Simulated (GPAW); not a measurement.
# Dielectric function and optical constants of GaN

Wanted: where GaN starts to absorb, how strongly, and its refractive index. The cell comes from an older database entry, whose edges can differ from later determinations, mostly by under a per cent.

Calculated with GPAW 26.7.0; DFT, PBE, plane-wave PAW (GPAW data sets), scalar-relativistic, RPA, optical limit.

The database entry behind the starting cell differs from later determinations by our own check (about 0.3 % short, ideal inner coordinate), so it need not match the best structure at ambient conditions.

### 1. The starting structure

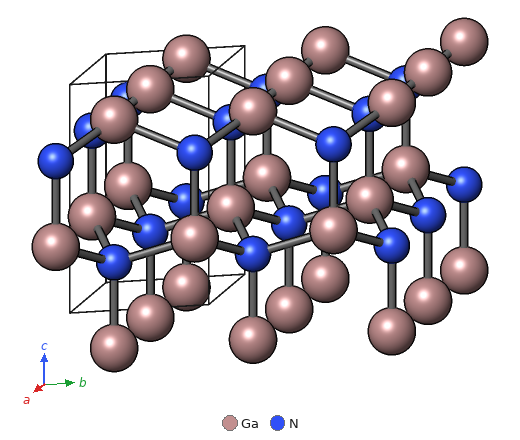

The cell as given, slightly off an axis (gallium pink, nitrogen blue). 3×3×1 cells are drawn. Some periodic images of atoms are drawn too.

### 2. Ground state

The self-consistent density comes first; it also tells whether there is a gap, which decides the occupations and the need for a Drude term.

This step: DFT, PBE, plane-wave PAW (GPAW data sets), scalar-relativistic, ground state (GPAW 26.7.0).

Contents of gs.py:

```python
from ase import Atoms
from ase.dft.bandgap import bandgap
from gpaw import GPAW, PW, FermiDirac

atoms = Atoms(['Ga', 'Ga', 'N', 'N'],
              cell=[[3.179999999980, 0.000000000000, 0.000000000000],
                    [-1.589999999990, 2.753960784017, 0.000000000000],
                    [0.000000000000, 0.000000000000, 5.166000000000]],
              scaled_positions=[[0.666666666667, 0.333333333333, 0.500000000000],
                                [0.333333333333, 0.666666666667, 0.000000000000],
                                [0.666666666667, 0.333333333333, 0.875000000000],
                                [0.333333333333, 0.666666666667, 0.375000000000]],
              pbc=[True, True, True])
atoms.calc = GPAW(mode=PW(500), xc='PBE', kpts={'size': (8, 8, 5), 'gamma': True},
                  occupations=FermiDirac(0.05), maxiter=150, txt='gs.txt')
print('energy (eV)', atoms.get_potential_energy())
print('Fermi level (eV)', atoms.calc.get_fermi_level())
print('valence electrons', atoms.calc.get_number_of_electrons())
print('gap (eV)', bandgap(atoms.calc, output=None)[0])
print('direct gap (eV)', bandgap(atoms.calc, direct=True, output=None)[0])
atoms.calc.write('gs.gpw')
```

Run with:

```console
> OMP_NUM_THREADS=1 python gs.py
```

Numbers of over 12 decimals in the logs are rounded to 6 here.

The program printed:

```text
__  _  _
 | _ |_)|_||  |
 |__||  | ||/\| - 26.7.0

Versions:
  Python: 3.12.14
  ASE:    3.29.0
  Numpy:  2.5.5
  Scipy:  1.18.1
  Libxc:  7.0.0

Input parameters:
  mode=PW(ecut=500.0),
  kpts=MonkhorstPack(size=(8, 8, 5), gamma=True),
  maxiter=150,
  occupations=Occupations(name='fermi-dirac', width=0.05, fixmagmom=False),
  xc=XC(name='PBE')

Diagonalizing LCAO Hamiltonian
Converting LCAO to pw mode

           N

           Ga
        N

        Ga

Atoms  # Å, Bohr magnetons
|   | symbol |         x |        y |        z |    initial magnetic moments |
| 0 |     Ga |  1.590000 | 0.917987 | 2.583000 | ( 0.0000,  0.0000,  0.0000) |
| 1 |     Ga | -0.000000 | 1.835974 | 0.000000 | ( 0.0000,  0.0000,  0.0000) |
| 2 |      N |  1.590000 | 0.917987 | 4.520250 | ( 0.0000,  0.0000,  0.0000) |
| 3 |      N | -0.000000 | 1.835974 | 1.937250 | ( 0.0000,  0.0000,  0.0000) |

Unit cell  # Å
| periodic |         x |        y |        z |  lengths |     angles |
|      yes |  3.180000 | 0.000000 | 0.000000 | 3.180000 |  90.000000 |
|      yes | -1.590000 | 2.753961 | 0.000000 | 3.180000 |  90.000000 |
|      yes |  0.000000 | 0.000000 | 5.166000 | 5.166000 | 120.000000 |

Number of symmetries: 6
Symmetry operations  # r_c * U_cc + t_c -> r_c
|   | kind |            matrix            |
| 0 |  σ   |  1, 1, 0,  0,-1, 0,  0, 0, 1 |
| 1 |  E   |  1, 0, 0,  0, 1, 0,  0, 0, 1 |
| 2 |  C3  |  0, 1, 0, -1,-1, 0,  0, 0, 1 |
| 3 |  σ   |  0,-1, 0, -1, 0, 0,  0, 0, 1 |
| 4 |  σ   | -1, 0, 0,  1, 1, 0,  0, 0, 1 |
| 5 |  C3  | -1,-1, 0,  1, 0, 0,  0, 0, 1 |

BZ-sampling:
  Number of BZ points: 320
  Number of IBZ points: 40

  Monkhorst-Pack size: [8, 8, 5]
  Monkhorst-Pack shift: [0.0625, 0.0625, 0.0]

K-points  # in reciprocal-cell coordinates
|     |                                coordinates |     weight |
|   0 | (  0.00000000,   0.00000000,   0.00000000) | 0.00312500 |
|   1 | (  0.00000000,   0.00000000,   0.20000000) | 0.00625000 |
|   2 | (  0.00000000,   0.00000000,   0.40000000) | 0.00625000 |
|   3 | (  0.12500000,   0.00000000,  -0.40000000) | 0.01875000 |
|   4 | (  0.12500000,   0.00000000,  -0.20000000) | 0.01875000 |
|   5 | (  0.12500000,   0.00000000,   0.00000000) | 0.01875000 |
|   6 | (  0.12500000,   0.00000000,   0.20000000) | 0.01875000 |
|   7 | (  0.12500000,   0.00000000,   0.40000000) | 0.01875000 |
|   8 | (  0.25000000,  -0.12500000,   0.00000000) | 0.01875000 |
|   9 | (  0.25000000,  -0.12500000,   0.20000000) | 0.03750000 |
| ... |                                            |            |
|  39 | (  0.50000000,   0.50000000,   0.40000000) | 0.01875000 |

Plane wave coefficients: 1165
Cutoff: 500.0 eV

Spin-components: 1 (collinear spins)
Bands:           14
Projectors:      20
Spin-degeneracy: 2
Datatype:        complex128

Parallelization:
  kpt:    1
  domain: 1
  band:   1

Density:
  Valence electrons: 16.0
  Components: 1
  Grid points: [18 18 27]
  Charge: 0.0  # |e|

Potential:
  Grid points: [18 18 27]

species:
  Ga:
    name:    Gallium
    id:
    Z:       31.0
    valence: 3
    core:    28
    charge:  0.0  # [|e|]
    compensation charges:
      type: gauss
      rc: 0.37  # [Å]
      lmax: 2
    cutoffs:
      filter: 2.06  # [Å]
      core: 4.17  # [Å]
    projectors
    | kind |    occ | energy [eV] | rcut [Å] |
    |   4s |  2.000 |      -8.945 |    1.164 |
    |   4p |  1.000 |      -2.580 |    1.164 |
    |    s |        |      18.266 |    1.164 |
    |    p |        |      24.631 |    1.164 |
    |    d |        |       0.000 |    1.164 |

    Using partial waves for Ga as LCAO basis

  N:
    name:    Nitrogen
    id:
    Z:       7.0
    valence: 5
    core:    2
    charge:  0.0  # [|e|]
    compensation charges:
      type: gauss
      rc: 0.18  # [Å]
      lmax: 2
    cutoffs:
      filter: 1.11  # [Å]
      core: 0.96  # [Å]
    projectors
    | kind |    occ | energy [eV] | rcut [Å] |
    |   2s |  2.000 |     -18.583 |    0.603 |
    |   2p |  3.000 |      -7.089 |    0.529 |
    |    s |        |       8.629 |    0.603 |
    |    p |        |      20.123 |    0.529 |
    |    d |        |       0.000 |    0.577 |

    Using partial waves for N as LCAO basis

Reference energy: -108732.786066  # eV

eigensolver:
  PPCG
  Converge bands: occupied
  niter=2

density mixing:
  MSR1-Mixer
  Pratt-step length: 0.05
  Maximum mixing coefficient: 0.75
  Old densities: 10
  SVD Regularization: 0.005
  Good broyden scale: 1.0
  Trust region scale: 1.0
  Backstep threshold: 4.0
  History deletion threshold: 6.0
  Fourier metric: weight=20.0, sigma=0.015

occupation numbers:
  Fermi-Dirac:
    width: 0.0500  # eV

poisson solver:
  ecut: 4000.0  # eV

xc functional:
  name: PBE with 2 nearest neighbor stencil

convergence criteria:
- Maximum [total energy] change in last 3 cyles: 0.0005 eV / valence electron
- Maximum integral of absolute [dens]ity change: 0.0001 electrons / valence electron
- Maximum integral of absolute [eigenst]ate change: 4e-08 eV^2 / valence electron
maximum number of iterations: 150

SCF iterations
|iter     |      energy | eigst |  dens |
|iter:   1||  -26.262408 | -0.32 |       |
|iter:   2||  -25.388791 | -1.70 | -0.57 |
|iter:   3||  -22.962132 | -0.35 | -0.63 |
|iter:   4||  -22.959745 | -2.37 | -1.29 |
|iter:   5||  -22.959488c| -3.33 | -1.59 |
|iter:   6||  -22.959576c| -5.00 | -2.83 |
|iter:   7||  -22.959602c| -5.79 | -3.18 |
|iter:   8||  -22.959600c| -6.39 | -3.77 |
|iter:   9||  -22.959600c| -8.13c| -4.46c|

Converged in 9 steps
SCF loop duration: 9.697 s (1.077 s/step)
Energy contributions relative to reference atoms: (reference = -108732.786066)

Energy contributions:
  Kinetic:          65.295865
  Coulomb:         -55.435096
  Zero:              0.000366
  External:          0.000000
  Xc:              -32.820735
  Entropy:          -0.000000
  Spinorbit:         0.000000
  ----------------------------
  Free energy:     -22.959600
  Extrapolated:    -22.959600

dipole moment: (-0.000054, -0.000022, -11.563184)  # |e|*Ang

Fermi level: 7.586
Eigenvalues  # (at kpt = [0.000, 0.000, 0.000])
| band index |      eig [eV] | occ [0-2] |
|          0 |        -9.505 |     2.000 |
|          1 |        -7.144 |     2.000 |
|          2 |        -0.523 |     2.000 |
|          3 |         5.537 |     2.000 |
|          4 |         5.537 |     2.000 |
|          5 |         6.545 |     2.000 |
|          6 |         6.631 |     2.000 |
|          7 |         6.631 |     2.000 |
|          8 |         8.575 |     0.000 |
|          9 |        10.945 |     0.000 |
|         10 |        15.981 |     0.000 |
|         11 |        16.578 |     0.000 |
|         12 |        16.578 |     0.000 |
|         13 |        17.518 |     0.000 |

Gap: 1.943 eV
Transition (v -> c):
  (s=0, k=0, n=7, [0.00, 0.00, 0.00]) -> (s=0, k=0, n=8, [0.00, 0.00, 0.00])
No difference between direct/indirect transitions

--- standard output ---
energy (eV) -22.959600
Fermi level (eV) 7.585693
valence electrons 16.0
gap (eV) 1.943046
direct gap (eV) 1.943046
```

Elapsed: 11 s, on 1 thread of Arm Neoverse V2, shared host; peak memory 0.15 GiB.

Read-outs, printed or worked out from the files:

* energy: -22.96 eV
* Fermi energy: 7.586 eV
* gap on the k-mesh: 1.943 eV
* direct gap on the mesh: 1.943 eV
* electrons: 16

There is a gap, 1.94 eV on this mesh (points off the mesh can give less), so no carriers' term is needed.

### 3. Bands for the response

The response needs many more empty bands than the density does.

This step: DFT, PBE, plane-wave PAW (GPAW data sets), scalar-relativistic, bands at fixed density (GPAW 26.7.0).

Contents of nscf.py:

```python
from ase.dft.bandgap import bandgap
from gpaw import GPAW, FermiDirac

calc = GPAW('gs.gpw').fixed_density(kpts={'size': (11, 11, 6), 'gamma': True}, nbands=38, convergence={'bands': 32},
                                    occupations=FermiDirac(0.001), txt='nscf.txt')
print('gap (eV)', bandgap(calc, output=None)[0])
print('direct gap (eV)', bandgap(calc, direct=True, output=None)[0])
print('top band over the Fermi level (eV)', min(calc.get_eigenvalues(kpt=k)[31] for k in range(len(calc.get_ibz_k_points()))) - calc.get_fermi_level())
calc.write('full.gpw', mode='all')
```

Run with:

```console
> OMP_NUM_THREADS=1 python nscf.py
```

The program printed:

```text
Diagonalizing LCAO Hamiltonian
Converting LCAO to pw mode
convergence criteria:
- Maximum integral of absolute [eigenst]ate change: 4e-08 eV^2 / valence electron
maximum number of iterations: 150

SCF iterations
|iter     |      energy | eigst |  dens |
|iter:   1||             | +3.16 |       |
|iter:   2||             | +1.43 |       |
|iter:   3||             | +0.17 |       |
|iter:   4||             | -0.90 |       |
|iter:   5||             | -2.28 |       |
|iter:   6||             | -3.51 |       |
|iter:   7||             | -4.69 |       |
|iter:   8||             | -5.80 |       |
|iter:   9||             | -6.98 |       |
|iter:  10||             | -7.56c|       |
SCF steps: 10
  __  _  _
 | _ |_)|_||  |
 |__||  | ||/\| - 26.7.0

Versions:
  Python: 3.12.14
  ASE:    3.29.0
  Numpy:  2.5.5
  Scipy:  1.18.1
  Libxc:  7.0.0

Input parameters:
  mode=PW(ecut=500.0),
  convergence={'bands': 32},
  gpts=array([18, 18, 27]),
  kpts=MonkhorstPack(size=(11, 11, 6), gamma=True),
  maxiter=150,
  nbands=38,
  occupations=Occupations(name='fermi-dirac', width=0.001, fixmagmom=False),
  parallel={},
  xc=XC(name='PBE')

--- standard output ---
gap (eV) 1.943046
direct gap (eV) 1.943046
top band over the Fermi level (eV) 27.469447
```

Run time: 58 s. Hardware: 1 thread; peak memory 0.22 GiB.

### 4. Dielectric function, RPA

Local fields let the induced charge screen the field inside the cell, which as a rule lowers ε, most along directions where the density is uneven.

This step: DFT, PBE, plane-wave PAW (GPAW data sets), scalar-relativistic, RPA, optical limit (GPAW 26.7.0).

Contents of df.py:

```python
from gpaw.response.df import DielectricFunction

df = DielectricFunction('full.gpw', frequencies={'type': 'nonlinear', 'domega0': 0.03, 'omega2': 8},
                        ecut=60,
                        eta=0.15,
                        nbands=32,
                        txt='df.txt')
for direction in ['x', 'z']:
    df.get_dielectric_function(xc='RPA', direction=direction, filename=f'df_{direction}.csv')
```

Run with:

```console
> OMP_NUM_THREADS=1 python df.py
```

The program printed:

```text
Using integrator: PointIntegrator
NonLinearFrequencyDescriptor(from 0.000 to 46.548 eV, 456 points)
Nonperiodic BCs:  [False False False]
Using integrator: PointIntegrator
NonLinearFrequencyDescriptor(from 0.000 to 46.548 eV, 456 points)
Nonperiodic BCs:  [False False False]

Calculating chi0 body with:
    Ground state adapter containing:
    Number of spins: 1
    Number of kpoints: 726
    Number of irreducible kpoints: 84
    Number of completely occupied states: 8
    Number of partially occupied states: 8

    Linear response parametrization:
    q_c: [0.0, 0.0, 0.0]
    Number of frequency points: 456
    Planewave cutoff: 60.0
    Number of bands: 32
    Number of planewaves: 43
    Broadening (eta): 0.15

Integrating chi0 body.

Symmetries of q_c:
    Direct symmetries (Uq -> q): 6
    Indirect symmetries (TUq -> q): 6
In total 12 allowed symmetries.

84 groups of equivalent kpoints. 88.429752% reduction.

Integral kind: spectral function

Calculating chi0 optical extensions with:
    Ground state adapter containing:
    Number of spins: 1
    Number of kpoints: 726
    Number of irreducible kpoints: 84
    Number of completely occupied states: 8
    Number of partially occupied states: 8

    Linear response parametrization:
    Number of frequency points: 456
    Planewave cutoff: 60.0
    Number of bands: 32
    Number of planewaves: 43
    Broadening (eta): 0.15
Integrating chi0 head and wings.

Symmetries of q_c:
    Direct symmetries (Uq -> q): 6
    Indirect symmetries (TUq -> q): 6
In total 12 allowed symmetries.

84 groups of equivalent kpoints. 88.429752% reduction.

Integral kind: spectral function wings
```

Run time: 8 s. Hardware: 1 thread; peak memory 0.24 GiB.

Numbers from this step:

- electronic dielectric constant ε∞, mean over x, y and z (by symmetry where fewer were run): 5.588
- main peak of Im epsilon, first axis: 6.523 eV

Some rows of df_x.csv (energy; Re and Im without local fields; Re and Im with them):

```text
0.000000, 5.795209, -0.000000, 5.530725, 0.000000
0.555532, 5.845442, 0.028347, 5.579625, 0.027624
1.143969, 6.036319, 0.077678, 5.766144, 0.076182
1.768324, 6.602488, 0.468562, 6.324886, 0.466813
2.431988, 6.826062, 0.583970, 6.527207, 0.576940
3.138794, 6.935033, 1.284154, 6.613301, 1.265017
3.893091, 6.993664, 1.563984, 6.618252, 1.540895
4.699832, 7.099799, 1.588606, 6.617690, 1.563888
5.564682, 7.913154, 4.300026, 7.359447, 4.112266
6.494155, 5.568585, 8.486844, 5.287488, 8.146963
7.495775, 3.677655, 7.204894, 3.075300, 6.597629
8.578281, 2.217870, 5.973474, 1.681872, 5.185445
9.751884, 0.298523, 5.589134, 0.270655, 4.485191
11.028587, 0.608752, 6.321464, 1.291159, 4.447802
12.422601, -2.712773, 3.662011, -1.440959, 4.195169
13.950874, -1.503034, 1.959922, -1.114315, 2.213108
15.633783, -1.229926, 1.184327, -1.094223, 1.447417
17.496047, -0.702834, 0.636875, -0.673339, 0.764367
19.567954, -0.204141, 0.376458, -0.177149, 0.427087
```

The Im ε has structure finer than the step of the table below, so its rows give means over 2 eV, whole bins alone (the curve runs from 0 to 21.9 eV). Peaks (eV: height): E ∥ x 6.5: 8.16, 8.1: 6.66, 8.9: 6.24, 11.9: 5.22; E ∥ z 2.8: 2.47, 4.2: 2.90, 6.0: 9.70, 6.7: 8.78, 7.7: 8.24, 11.6: 6.47.

Values under the direct gap are tails of Lorentzian lines. The Im ε by photon energy; means over each step:

```csv
photon energy (eV),E ∥ x,E ∥ z
2,0.632,0.710
4,1.74,1.86
6,5.43,6.41
8,6.10,5.41
10,4.22,4.01
12,4.48,4.97
14,2.23,1.98
16,1.17,1.26
18,0.640,0.573
20,0.444,0.471
```

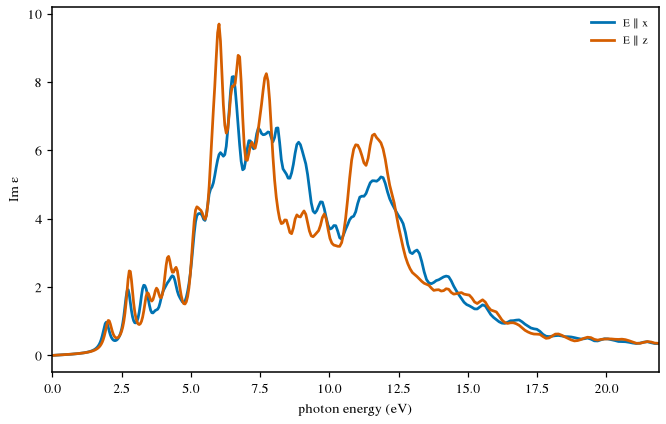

Im ε, plotted against photon energy.

The Re ε by photon energy:

```csv
photon energy (eV),E ∥ x,E ∥ z
0,5.53,5.70
2,5.84,6.47
4,6.62,7.12
6,6.73,6.49
8,2.19,-1.08
10,0.312,1.01
12,-0.876,-1.91
14,-1.11,-1.14
16,-1.02,-1.11
18,-0.454,-0.361
20,-0.0924,-0.0632
```

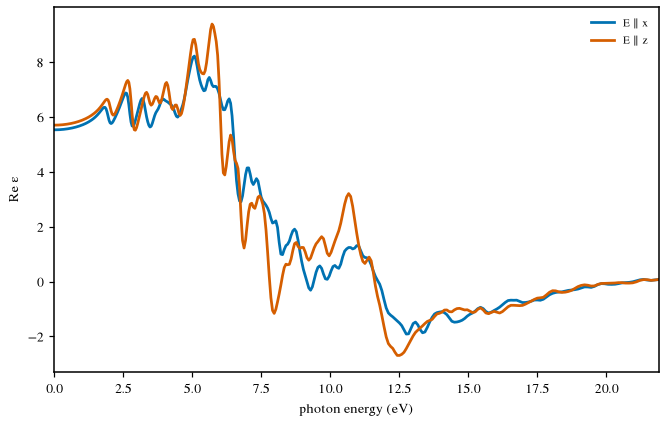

Re ε against photon energy.

The Im ε, E ∥ x has structure finer than the step of the table below, so its rows give means over 2 eV, whole bins alone (the curve runs from 0 to 21.9 eV). Peaks (eV: height): without local fields 6.5: 8.49, 8.1: 7.35, 8.9: 7.21, 11.1: 6.43; with local fields 6.5: 8.16, 8.1: 6.66, 8.9: 6.24, 11.9: 5.22.

Values under the direct gap are tails of Lorentzian lines. Table of Im ε, E ∥ x by photon energy; means over each step:

```csv
photon energy (eV),without local fields,with local fields
2,0.634,0.632
4,1.75,1.74
6,5.64,5.43
8,6.77,6.10
10,5.34,4.22
12,4.78,4.48
14,1.87,2.23
16,0.991,1.17
18,0.544,0.640
20,0.388,0.444
```

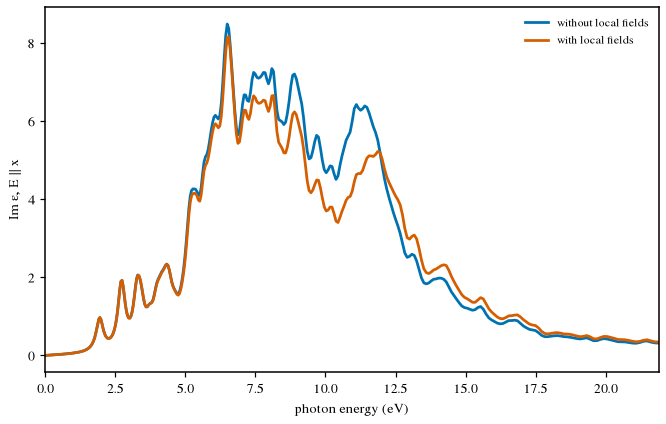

Im ε, E ∥ x, plotted against photon energy.

Values under the direct gap are tails of Lorentzian lines. Loss function −Im 1/ε at q → 0 against energy loss; read off at these points:

```csv
energy loss (eV),E ∥ x,E ∥ z
0.0,0,0
2.0,0.0253,0.0229
4.0,0.0396,0.0349
6.0,0.0735,0.0715
8.0,0.141,0.178
10.0,0.265,0.262
12.0,0.191,0.155
14.0,0.359,0.388
16.0,0.490,0.446
18.0,1.08,1.27
20.0,1.99,2.04
21.1,2.83,2.80
```

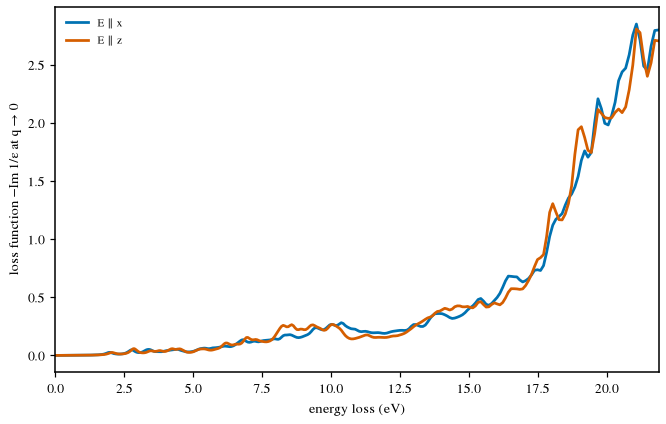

Loss function −Im 1/ε at q → 0 against energy loss.

Table of refractive index n and extinction k by photon energy:

```csv
photon energy (eV),"n, E ∥ x","k, E ∥ x","n, E ∥ z","k, E ∥ z"
0,2.35,0,2.39,0
2,2.42,0.183,2.55,0.192
4,2.60,0.360,2.69,0.352
6,2.80,1.04,3.01,1.60
8,2.11,1.50,1.49,1.82
10,1.43,1.31,1.53,1.15
12,1.46,1.74,1.45,2.01
14,0.833,1.34,0.734,1.29
16,0.478,1.12,0.541,1.18
18,0.365,0.766,0.382,0.712
20,0.448,0.541,0.460,0.524
```

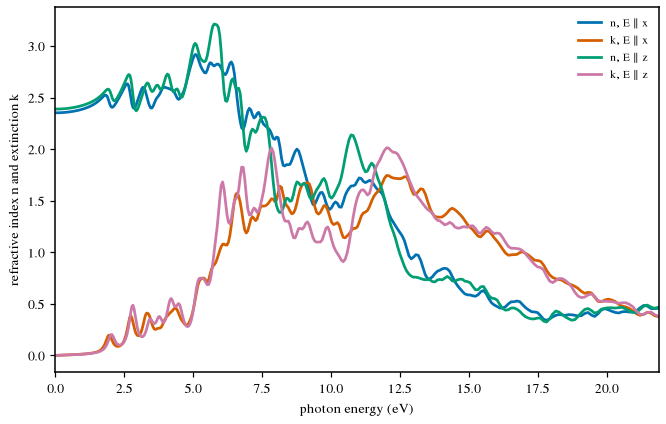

Refractive index n and extinction k, plotted against photon energy.

At chosen wavelengths:

```csv
wavelength (nm),n x,k x,R (%) x,1/α x,n z,k z,R (%) z,1/α z
1064,2.40,0.016,17.0,5.1 µm,2.44,0.016,17.5,5.3 µm
633,2.45,0.195,18.0,258 nm,2.57,0.167,19.6,302 nm
532,2.51,0.091,18.5,466 nm,2.54,0.101,18.9,420 nm
450,2.48,0.377,19.0,95 nm,2.66,0.439,21.7,82 nm
365,2.44,0.394,18.6,74 nm,2.62,0.334,20.8,87 nm
308,2.59,0.370,20.5,66 nm,2.71,0.374,22.0,66 nm
193,2.83,1.342,31.2,11 nm,2.68,1.386,30.7,11 nm
```

Below the direct gap, k and the depth come from the tails of the Lorentzian lines, not from transitions.

Rows near the edge hang on the gap, which this functional as a rule makes too small, and phonon-assisted absorption is left out.

At 1064 nm the birefringence n(z) − n(x) is +0.036: the crystal is uniaxial positive at this level.

### 5. Results

| Item | Value |
| --- | --- |
| electronic dielectric constant ε∞, mean over x, y and z (by symmetry where fewer were run) (RPA) | 5.59 |
| main peak of Im epsilon, first axis | 6.52 eV |

In words: At this level (PBE, RPA) GaN has a mean ε∞ = 5.59 and n = 2.37 at 1550 nm (E ∥ x), and Im ε peaks at 6.5 eV (E ∥ x). On the mesh the gap is 1.94 eV and the least direct gap 1.94 eV. Local fields change the static value along x from 5.80 to 5.53 (-5 %). Distinct maxima of Im ε, read by a parabola through the highest points, lie at 6.52 eV (8.2), 7.45 eV (6.7), 8.12 eV (6.7) and 8.89 eV (6.2) for E ∥ x. The static values by axis are 5.53 (x), 5.70 (z). At 1064 nm the birefringence n(z) − n(x) is +0.036: the crystal is uniaxial positive at this level. Excitons and phonon-assisted transitions are missing; PBE gaps are as a rule too small, which pulls the onset down and ε∞ up. The sum runs over mesh points, so small or evenly spaced maxima can still be ripples of the mesh. The mesh misses the corner K of the hexagonal zone, so gaps read from it can be too wide where band edges lie there. Besides steps told in other documents, this task had 1 run with a known fault of program or setting; those not told in a step above aren't shown.

[Machine, clock and banner lines and Python warnings are left out of the logs.]

[Logs are printed without paths, hosts, clocks, repeated set-up lines and the standing remarks that a program may print on its own settings, such as how far it seeks lower states.]

[Hosts, paths, dates, database ids (printed as entryN), source tags and the programs' standing remarks are cut or masked in the printed files.]
